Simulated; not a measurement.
**The hydrogen on a lattice site H_O in SiO2 (P3_221) at charge −1**

One charge state (−1) of a hydrogen on a lattice site in SiO2 (P3_221), run in a cell of 72 host atoms with 1 O taken out and 1 H put in.

Program: an electronic-structure code. Level of theory: plane-wave PAW DFT, PBEsol and r2SCAN; relaxation and single points of a defect supercell at fixed charge in a uniform background. Results are calculated unless marked as measured.

## Step 1: Starting point

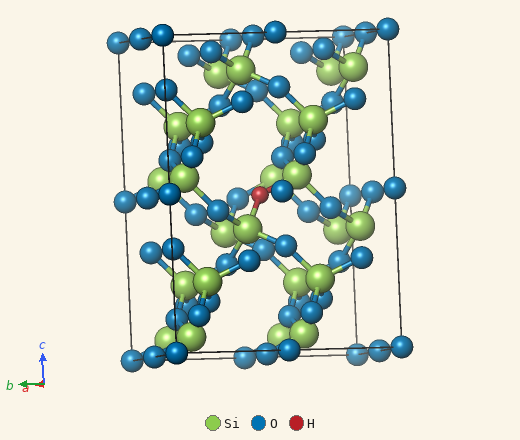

Start, viewed from a free direction; silicon green, oxygen blue, hydrogen red. Bonds to atoms that aren't drawn are left out. Some periodic images of atoms are drawn too.

The cell holds 72 atoms: 24 Si, 47 O and 1 H. Its edges and angles: a = 9.896 Å, b = 9.896 Å, c = 10.882 Å, α = 90.0°, β = 90.0°, γ = 120.0°. It derives from SiO2 (space group P3_221). Nearest the centre at fractional (0.294, 0.427, 0.441): H5 at 0.00 Å, Si11 at 1.62 Å, Si21 at 1.62 Å, O17 at 2.63 Å, O25 at 2.64 Å, O7 at 2.64 Å, O27 at 2.65 Å, O15 at 2.67 Å. The cell carries charge −1.

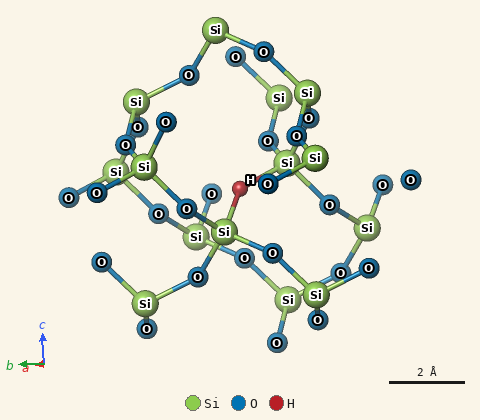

The atoms within 5 Å of the centre. Bonds to atoms that aren't drawn are left out.

Known beforehand: the electronic dielectric constant, (2.49, 2.49, 2.52), and the static one, (4.62, 4.62, 4.85), from a response run on this crystal (DFPT, PBEsol) at that run's own cell.

The cell's shortest repeat is 9.9 Å.

## Step 2: Geometry, PBEsol

Each atom starts 0.05 Å or so off its site in a random direction. Forces are taken at one point at (¼, ¼, ¼). The cell holds 1 electron more than the neutral one, with a uniform background that keeps it neutral on the whole.

Input file qm1.relax/input.yaml:

```yaml
crystal:
  lattice:
    - [9.89597334, 0.0, 0.0]
    - [-4.94798667, 8.57016431, 0.0]
    - [0.0, 0.0, 10.88247842]
  atoms:
    - { symbol: Si, position: [0.0, 0.23518716, 0.16666667] }
    - { symbol: Si, position: [0.26481284, 0.26481284, 0.0] }
    - { symbol: Si, position: [0.23518716, 0.0, 0.33333333] }
    - { symbol: O, position: [0.0728039, 0.36653248, 0.27390324] }
    - { symbol: H, position: [0.29372858, 0.4271961, 0.44056991] }
    - { symbol: O, position: [0.13346752, 0.20627142, 0.10723658] }
    - { symbol: O, position: [0.20627142, 0.13346752, 0.39276342] }
    - { symbol: O, position: [0.4271961, 0.29372858, 0.05943009] }
    - { symbol: O, position: [0.36653248, 0.0728039, 0.22609676] }
    - { symbol: Si, position: [0.0, 0.23518716, 0.66666667] }
    - { symbol: Si, position: [0.26481284, 0.26481284, 0.5] }
    - { symbol: Si, position: [0.23518716, 0.0, 0.83333333] }
    - { symbol: O, position: [0.0728039, 0.36653248, 0.77390324] }
    - { symbol: O, position: [0.29372858, 0.4271961, 0.94056991] }
    - { symbol: O, position: [0.13346752, 0.20627142, 0.60723658] }
    - { symbol: O, position: [0.20627142, 0.13346752, 0.89276342] }
    - { symbol: O, position: [0.4271961, 0.29372858, 0.55943009] }
    - { symbol: O, position: [0.36653248, 0.0728039, 0.72609676] }
    - { symbol: Si, position: [0.0, 0.73518716, 0.16666667] }
    - { symbol: Si, position: [0.26481284, 0.76481284, 0.0] }
    - { symbol: Si, position: [0.23518716, 0.5, 0.33333333] }
    - { symbol: O, position: [0.0728039, 0.86653248, 0.27390324] }
    - { symbol: O, position: [0.29372858, 0.9271961, 0.44056991] }
    - { symbol: O, position: [0.13346752, 0.70627142, 0.10723658] }
    - { symbol: O, position: [0.20627142, 0.63346752, 0.39276342] }
    - { symbol: O, position: [0.4271961, 0.79372858, 0.05943009] }
    - { symbol: O, position: [0.36653248, 0.5728039, 0.22609676] }
    - { symbol: Si, position: [0.0, 0.73518716, 0.66666667] }
    - { symbol: Si, position: [0.26481284, 0.76481284, 0.5] }
    - { symbol: Si, position: [0.23518716, 0.5, 0.83333333] }
    - { symbol: O, position: [0.0728039, 0.86653248, 0.77390324] }
    - { symbol: O, position: [0.29372858, 0.9271961, 0.94056991] }
    - { symbol: O, position: [0.13346752, 0.70627142, 0.60723658] }
    - { symbol: O, position: [0.20627142, 0.63346752, 0.89276342] }
    - { symbol: O, position: [0.4271961, 0.79372858, 0.55943009] }
    - { symbol: O, position: [0.36653248, 0.5728039, 0.72609676] }
    - { symbol: Si, position: [0.5, 0.23518716, 0.16666667] }
    - { symbol: Si, position: [0.76481284, 0.26481284, 0.0] }
    - { symbol: Si, position: [0.73518716, 0.0, 0.33333333] }
    - { symbol: O, position: [0.5728039, 0.36653248, 0.27390324] }
    - { symbol: O, position: [0.79372858, 0.4271961, 0.44056991] }
    - { symbol: O, position: [0.63346752, 0.20627142, 0.10723658] }
    - { symbol: O, position: [0.70627142, 0.13346752, 0.39276342] }
    - { symbol: O, position: [0.9271961, 0.29372858, 0.05943009] }
    - { symbol: O, position: [0.86653248, 0.0728039, 0.22609676] }
    - { symbol: Si, position: [0.5, 0.23518716, 0.66666667] }
    - { symbol: Si, position: [0.76481284, 0.26481284, 0.5] }
    - { symbol: Si, position: [0.73518716, 0.0, 0.83333333] }
    - { symbol: O, position: [0.5728039, 0.36653248, 0.77390324] }
    - { symbol: O, position: [0.79372858, 0.4271961, 0.94056991] }
    - { symbol: O, position: [0.63346752, 0.20627142, 0.60723658] }
    - { symbol: O, position: [0.70627142, 0.13346752, 0.89276342] }
    - { symbol: O, position: [0.9271961, 0.29372858, 0.55943009] }
    - { symbol: O, position: [0.86653248, 0.0728039, 0.72609676] }
    - { symbol: Si, position: [0.5, 0.73518716, 0.16666667] }
    - { symbol: Si, position: [0.76481284, 0.76481284, 0.0] }
    - { symbol: Si, position: [0.73518716, 0.5, 0.33333333] }
    - { symbol: O, position: [0.5728039, 0.86653248, 0.27390324] }
    - { symbol: O, position: [0.79372858, 0.9271961, 0.44056991] }
    - { symbol: O, position: [0.63346752, 0.70627142, 0.10723658] }
    - { symbol: O, position: [0.70627142, 0.63346752, 0.39276342] }
    - { symbol: O, position: [0.9271961, 0.79372858, 0.05943009] }
    - { symbol: O, position: [0.86653248, 0.5728039, 0.22609676] }
    - { symbol: Si, position: [0.5, 0.73518716, 0.66666667] }
    - { symbol: Si, position: [0.76481284, 0.76481284, 0.5] }
    - { symbol: Si, position: [0.73518716, 0.5, 0.83333333] }
    - { symbol: O, position: [0.5728039, 0.86653248, 0.77390324] }
    - { symbol: O, position: [0.79372858, 0.9271961, 0.94056991] }
    - { symbol: O, position: [0.63346752, 0.70627142, 0.60723658] }
    - { symbol: O, position: [0.70627142, 0.63346752, 0.89276342] }
    - { symbol: O, position: [0.9271961, 0.79372858, 0.55943009] }
    - { symbol: O, position: [0.86653248, 0.5728039, 0.72609676] }
  host:
    repeats: [2, 2, 2]
    atoms:
      - { symbol: Si, position: [0.0, 0.47037431, 0.33333333] }
      - { symbol: Si, position: [0.52962569, 0.52962569, 0.0] }
      # ... 7 more atoms of the perfect host
total_charge: -1
basis:
  ecutwfc: 420
  xc_grid: 2
hamiltonian:
  xc: pbesol
kpoints:
  mp_grid: { grid: [1, 1, 1], shift: [0.25, 0.25, 0.25] }
scf:
  occupations: { method: fixed }
  max_iter: 80
output:
  forces: true
  charged_corrections:
    epsilon: [2.49, 2.49, 2.52]
    static_epsilon: [4.62, 4.62, 4.85]
    defect_position: [0.293451, 0.427731, 0.440576]
relax:
  f_tol: 0.02
  max_steps: 80
  random_displacement: { amplitude: 0.05, seed: 2069 }
checkpoint:
  write: "../qm1.relax.run"
  compress: false
  write_wavefunctions: true
  write_every: 100000
```

Run with:

```bash
dft run input.yaml --threads 8 --pin off --max-ram 22609MiB --backend cpu --events-out ev --progress --plain --runs-dir out
```

Numbers of over 12 decimals in the logs are rounded to 6 here.

Output:

```text
[... repeated set-up lines and file paths are left out, and long positions are rounded to six places ...]
Engine: dft, aarch64-unknown-linux-gnu
Pseudopotentials: kind: paw
Pseudopotential: Si, paw, valence charge 4, recommended cutoff 420 eV (normal), Si.paw
Pseudopotential: O, paw, valence charge 6, recommended cutoff 420 eV (normal), O.paw
Pseudopotential: H, paw, valence charge 1, recommended cutoff 420 eV (normal), H.paw
Functional definition: PBEsol
  exchange = pbesol_x
  correlation = pbesol_c
Crystal: 72 atoms, lattice volume = 922.944 Å³
Basis set: ecut = 420 eV, 18049 PW (Γ), exchange–correlation on 144×144×150 points (8 copies of the dense FFT grid, shifted against one another)
Bands: 262, of which v1, the nominal top of the filled ones, is band 190 counted from 1 (189 counted from 0)
Symmetry: 1 space group operations
k-points: 1
Non-local potential: Si, projectors of the file, l = 0: 2, l = 1: 2, l = 2: 2
Non-local potential: O, projectors of the file, l = 0: 2, l = 1: 2, l = 2: 1
Non-local potential: H, projectors of the file, l = 0: 2, l = 1: 1
PAW form: soft (Blöchl's): semilocal exchange-correlation on the pseudo side does not see the compensation charge
PAW frozen core: Si, regenerated for the run's functional, and the local potential with it (the file was generated under x = pbe(κ = 0.804, μ = 0.219515), c = pbe(β = 0.066725))
PAW frozen core: O, regenerated for the run's functional, and the local potential with it (the file was generated under x = pbe(κ = 0.804, μ = 0.219515), c = pbe(β = 0.066725))
PAW one-centre angular grid: Si, 110 points (default); XC on 64 Gauss nodes
PAW one-centre angular grid: O, 110 points (default); XC on 64 Gauss nodes
PAW one-centre angular grid: H, 110 points (default); XC on 64 Gauss nodes
Initial density: superposition of atomic densities (neutral atoms scaled as one to the charged cell's electrons: chi_scale 0, normalization atom), corrected by the library's trained network
Initial wavefunctions: pseudopotential atomic-orbital guess
Functional: x = pbesol(κ = 0.804, μ = 0.123457), c = pbesol(β = 0.046)
SCF iter   1: F=—  HF=-41360.817553 eV  |F-HF|=—  |Δ(HF+E_count)|=         —  Δρ=2.37e-2  dr2=9.03e0  ethr=1.77e-3  ⟨swp⟩=5.0  Hψ=952  notcnv=0  defer=70
preconditioner: auto → Resta (q_TF=auto, 2.353 Å⁻¹)  ε∞=3.1  [insulator: Δε(μ)=2.152 eV  Ē_g=16.429 eV  n_scr=212 (ndim 8)  ℏωp=23.8 eV  f_vac=0.114  ε∞_Penn≈3.1]
SCF iter   2: F=—  HF=-41358.221652 eV  |F-HF|=—  |Δ(HF+E_count)|=    2.60e0  Δρ=7.69e-3  dr2=1.40e0  ethr=1.77e-3  ⟨swp⟩=3.0  Hψ=420  notcnv=0  defer=70
SCF iter   3: F=—  HF=-41357.815529 eV  |F-HF|=—  |Δ(HF+E_count)|=   4.06e-1  Δρ=3.08e-3  dr2=1.19e-1  ethr=3.70e-4  ⟨swp⟩=3.0  Hψ=371  notcnv=0  defer=70
SCF iter   4: F=—  HF=-41357.791000 eV  |F-HF|=—  |Δ(HF+E_count)|=   2.45e-2  Δρ=1.49e-3  dr2=2.68e-2  ethr=3.13e-5  ⟨swp⟩=2.0  Hψ=406  notcnv=0  defer=70
SCF iter   5: F=—  HF=-41357.791474 eV  |F-HF|=—  |Δ(HF+E_count)|=   4.74e-4  Δρ=7.73e-4  dr2=1.35e-2  ethr=7.05e-6  ⟨swp⟩=2.0  Hψ=338  notcnv=0  defer=70
SCF iter   6: F=—  HF=-41357.789482 eV  |F-HF|=—  |Δ(HF+E_count)|=   1.99e-3  Δρ=2.52e-4  dr2=7.44e-4  ethr=3.56e-6  ⟨swp⟩=2.0  Hψ=342  notcnv=0  defer=70
SCF iter   7: F=—  HF=-41357.788503 eV  |F-HF|=—  |Δ(HF+E_count)|=   9.79e-4  Δρ=1.13e-4  dr2=2.18e-4  ethr=1.96e-7  ⟨swp⟩=2.0  Hψ=363  notcnv=0  defer=70
SCF iter   8: F=—  HF=-41357.788516 eV  |F-HF|=—  |Δ(HF+E_count)|=   1.31e-5  Δρ=3.68e-5  dr2=2.44e-5  ethr=5.73e-8  ⟨swp⟩=2.0  Hψ=340  notcnv=0  defer=70
SCF iter   9: F=-41357.788521 eV  HF=-41357.788520 eV  |F-HF|=7.79e-7  |Δ(HF+E_count)|=   4.53e-6  Δρ=1.18e-5  dr2=1.72e-6  ethr=2.63e-9  ⟨swp⟩=5.0  Hψ=748  notcnv=0
SCF 1 converged in 9 iterations: F = -41357.788521 eV  dr2 = 1.72e-6
  greatest PAW one-centre occupation: 0.870 electrons in one spin orbital (limit 2), on the O atom at site 26 (counted from 0), in its partial waves of l = 0
relax step   1: F+E_penalty+E_count = -41357.78852116 eV  Δ(F+E_penalty+E_count) = +0.000e0 eV  max|allowed force component| = 3.656e0 eV/Å  Δτ_max = 0.0000 Å  (9 SCF iters, dr2 threshold 1.00e-5 eV, accepted)
[...]
relax step   2: F+E_penalty+E_count = -41360.17463629 eV  Δ(F+E_penalty+E_count) = -2.386e0 eV  max|allowed force component| = 2.329e0 eV/Å  Δτ_max = 0.1301 Å  (6 SCF iters, dr2 threshold 1.00e-4 eV, accepted)
relax step   3: F+E_penalty+E_count = -41361.97286747 eV  Δ(F+E_penalty+E_count) = -1.798e0 eV  max|allowed force component| = 6.868e-1 eV/Å  Δτ_max = 0.1946 Å  (7 SCF iters, dr2 threshold 1.00e-4 eV, accepted)
relax step   4: F+E_penalty+E_count = -41362.24699690 eV  Δ(F+E_penalty+E_count) = -2.741e-1 eV  max|allowed force component| = 5.767e-1 eV/Å  Δτ_max = 0.2000 Å  (6 SCF iters, dr2 threshold 4.10e-5 eV, accepted)
relax step   5: F+E_penalty+E_count = -41362.40996102 eV  Δ(F+E_penalty+E_count) = -1.630e-1 eV  max|allowed force component| = 4.828e-1 eV/Å  Δτ_max = 0.1450 Å  (6 SCF iters, dr2 threshold 2.89e-5 eV, accepted)
relax step   6: F+E_penalty+E_count = -41362.47873509 eV  Δ(F+E_penalty+E_count) = -6.877e-2 eV  max|allowed force component| = 3.632e-1 eV/Å  Δτ_max = 0.0702 Å  (5 SCF iters, dr2 threshold 1.00e-4 eV, accepted)
[...]
relax step  22: F+E_penalty+E_count = -41363.71825191 eV  Δ(F+E_penalty+E_count) = -3.239e-2 eV  max|allowed force component| = 1.622e-1 eV/Å  Δτ_max = 0.0589 Å  (5 SCF iters, dr2 threshold 7.60e-5 eV, accepted)
relax step  23: F+E_penalty+E_count = -41363.72165929 eV  Δ(F+E_penalty+E_count) = -3.407e-3 eV  max|allowed force component| = 1.146e-1 eV/Å  Δτ_max = 0.0250 Å  (5 SCF iters, dr2 threshold 3.00e-6 eV, accepted)
relax step  24: F+E_penalty+E_count = -41363.72512027 eV  Δ(F+E_penalty+E_count) = -3.461e-3 eV  max|allowed force component| = 6.055e-2 eV/Å  Δτ_max = 0.0225 Å  (5 SCF iters, dr2 threshold 1.49e-6 eV, accepted)
relax step  25: F+E_penalty+E_count = -41363.72353843 eV  Δ(F+E_penalty+E_count) = +1.582e-3 eV  max|allowed force component| = 7.519e-2 eV/Å  Δτ_max = 0.0604 Å  (7 SCF iters, dr2 threshold 1.02e-6 eV, rejected (line search))
relax step  26: F+E_penalty+E_count = -41363.72782077 eV  Δ(F+E_penalty+E_count) = -2.701e-3 eV  max|allowed force component| = 2.213e-2 eV/Å  Δτ_max = 0.0291 Å  (8 SCF iters, accepted)
relax step  27: F+E_penalty+E_count = -41363.72594007 eV  Δ(F+E_penalty+E_count) = +1.881e-3 eV  max|allowed force component| = 1.246e-1 eV/Å  Δτ_max = 0.0369 Å  (8 SCF iters, rejected (line search))
relax step  28: F+E_penalty+E_count = -41363.72812124 eV  Δ(F+E_penalty+E_count) = -3.005e-4 eV  max|allowed force component| = 9.466e-2 eV/Å  Δτ_max = 0.0185 Å  (7 SCF iters, accepted)
relax step  29: F+E_penalty+E_count = -41363.72862764 eV  Δ(F+E_penalty+E_count) = -5.064e-4 eV  max|allowed force component| = 3.085e-2 eV/Å  Δτ_max = 0.0174 Å  (5 SCF iters, dr2 threshold 1.20e-6 eV, accepted)
relax step  30: F+E_penalty+E_count = -41363.72875176 eV  Δ(F+E_penalty+E_count) = -1.241e-4 eV  max|allowed force component| = 3.217e-2 eV/Å  Δτ_max = 0.0120 Å  (6 SCF iters, accepted)
[...]
relax step  31: F+E_penalty+E_count = -41363.72888868 eV  Δ(F+E_penalty+E_count) = -1.369e-4 eV  max|allowed force component| = 8.251e-3 eV/Å  Δτ_max = 0.0048 Å  (5 SCF iters, accepted)
NSCF: frozen V_eff on 1 k-points
the band table was solved once a step of the walk had ended and its energy, with any forces and stress, was formed, with the checks that follow a solve (1412 applications of the Hamiltonian). They found nothing against the state; [...]
SCF converged after 5 iterations
Free energy (F): -41363.728889 eV
Harris-Foulkes:  -41363.728889 eV  (|F-HF|=5.79e-9)
Internal energy: -41363.728889 eV  (E = F + TS)
E sigma→0 (E₀):  -41363.728889 eV
Fermi energy:    4.832620 eV
--- Per-component energies (eV) ---
  E_band       = -1692.993066
  E_kinetic    = 9461.945988
  E_local      = -23408.506919  (includes V_loc(G=0)·N_el)
  E_nonlocal   = 2858.560144
  E_hartree    = 8384.234002
  E_xc         = -4779.396139
  E_vxc        = -5574.295293  (∫ρ·V_xc dr)
  E_paw        = -19187.735586  (= ΣΔE_a)
  E_vpaw       = -1799.279840  (= ΣTr[D̂ρ^β])
  E_aug_tail   = 0.120404  (compensation charges beyond the density's cutoff)
  E_ewald      = -14695.366769
  E_core_change = 2.415987  (= ΣΔE_core)
  E_smearing   = -0.000000  (= −TS)
  E_closure    = -0.000000  (closes the sum)
  E_deformation_potential = -11.621206  (in the stress; not in F)
  Σ components = -41363.728889   (vs F -41363.728889, Δ=0.00e0)
--- Forces (eV/Å), atoms counted from 1 ---
  atom   1  Si    -0.00209903    -0.00234298    -0.00454631
  atom   2  Si    -0.00152935    -0.00066297     0.00094894
  [... 1 atom left out ...]
  atom   4  O     -0.00047676    -0.00062808    -0.00008355
  atom   5  H      0.00059321    -0.00173289     0.00048846
  [... 1 atom left out ...]
  atom   7  O      0.00025075     0.00070812    -0.00096600
  [... 3 atoms left out ...]
  atom  11  Si     0.00825173    -0.00440510     0.00583130
  [... 3 atoms left out ...]
  atom  15  O     -0.00219078     0.00074872    -0.00037358
  [... 1 atom left out ...]
  atom  17  O      0.00502718    -0.00237299     0.00503115
  [... 3 atoms left out ...]
  atom  21  Si    -0.00123637     0.00400736    -0.00120730
  [... 3 atoms left out ...]
  atom  25  O     -0.00274665     0.00308772     0.00309652
  [... 1 atom left out ...]
  atom  27  O      0.00131077     0.00189259    -0.00186279
  [... 8 atoms left out ...]
  atom  36  O      0.00057283     0.00011225    -0.00191453
  [... 36 atoms left out ...]
  max |Σ_I F_I| component: 2.53e-5 eV/Å
--- Charged-cell corrections in eV (Makov–Payne, q = -1.000 e, ε = [4.620, 4.620, 4.850]) ---
  F (periodic)     = -41363.728889  (uncorrected; the corrections below are reported, never added to it)
  E_corr1          = +0.447357  (monopole, q²α_M/2ε̄L, of the cell on which ε is isotropic)
  F Makov-Payne    = -41363.281532  (F + E_corr1; no measured alignment; for a localised charge, not one spread in a band: unchecked)
  no potential alignment in this run, which stands beside a crystal: run the host's input off dft write-host-input, and read the two finished runs by dft place-levels (neither reads a slab, a wire or a sheet, whose cell leaves a vacuum)
--- Band table (eV) ---
  k-point 0: bands = ["-16.9431", "-16.8157", "-16.7524", "-16.7203", [... 254 left out ...] "13.8783", "13.9258", "13.9826", "14.0127"]
--- Relaxed structure (31 steps of the walk, 29 accepted, 0 SCFs on fresh bases) ---
  F+E_penalty+E_count = -41363.72888868 eV   max|allowed force component| = 8.251e-3 eV/Å
  atoms:
    - { symbol: Si, position: [0.010477, 0.247280, 0.178834] }
    - { symbol: Si, position: [0.261813, 0.262752, 0.000627] }
    [... 1 atom left out ...]
    - { symbol: O, position: [0.094734, 0.362122, 0.291226] }
    - { symbol: H, position: [0.433602, 0.597959, 0.424203] }
    [... 1 atom left out ...]
    - { symbol: O, position: [0.203504, 0.118315, 0.396296] }
    [... 3 atoms left out ...]
    - { symbol: Si, position: [0.254865, 0.275457, 0.480531] }
    [... 3 atoms left out ...]
    - { symbol: O, position: [0.123840, 0.210210, 0.593462] }
    [... 1 atom left out ...]
    - { symbol: O, position: [0.415818, 0.307766, 0.555917] }
    [... 3 atoms left out ...]
    - { symbol: Si, position: [0.275081, 0.494409, 0.361004] }
    [... 3 atoms left out ...]
    - { symbol: O, position: [0.197412, 0.598821, 0.419913] }
    [... 1 atom left out ...]
    - { symbol: O, position: [0.357927, 0.562190, 0.219600] }
    [... 8 atoms left out ...]
    - { symbol: O, position: [0.369716, 0.574503, 0.724101] }
    [... 36 atoms left out ...]
```

It took 2.7 min on 8 threads of Arm Neoverse V2, shared host; peak memory 1.6 GiB.

(Continued in part 2 of 2.)

[Logs are printed without paths, hosts, clocks, repeated set-up lines and the standing remarks that a program may print on its own settings, such as how far it seeks lower states.]

[Hosts, paths, dates, database ids (printed as entryN), source tags and the programs' standing remarks are cut or masked in the printed files.]

[A defect's name tells the site on which it was built; relaxed atoms can leave that site.]

[For some hosts the program warned that the k-mesh of the response run may be too coarse for force constants and the static dielectric constant; such warnings are not shown here.]
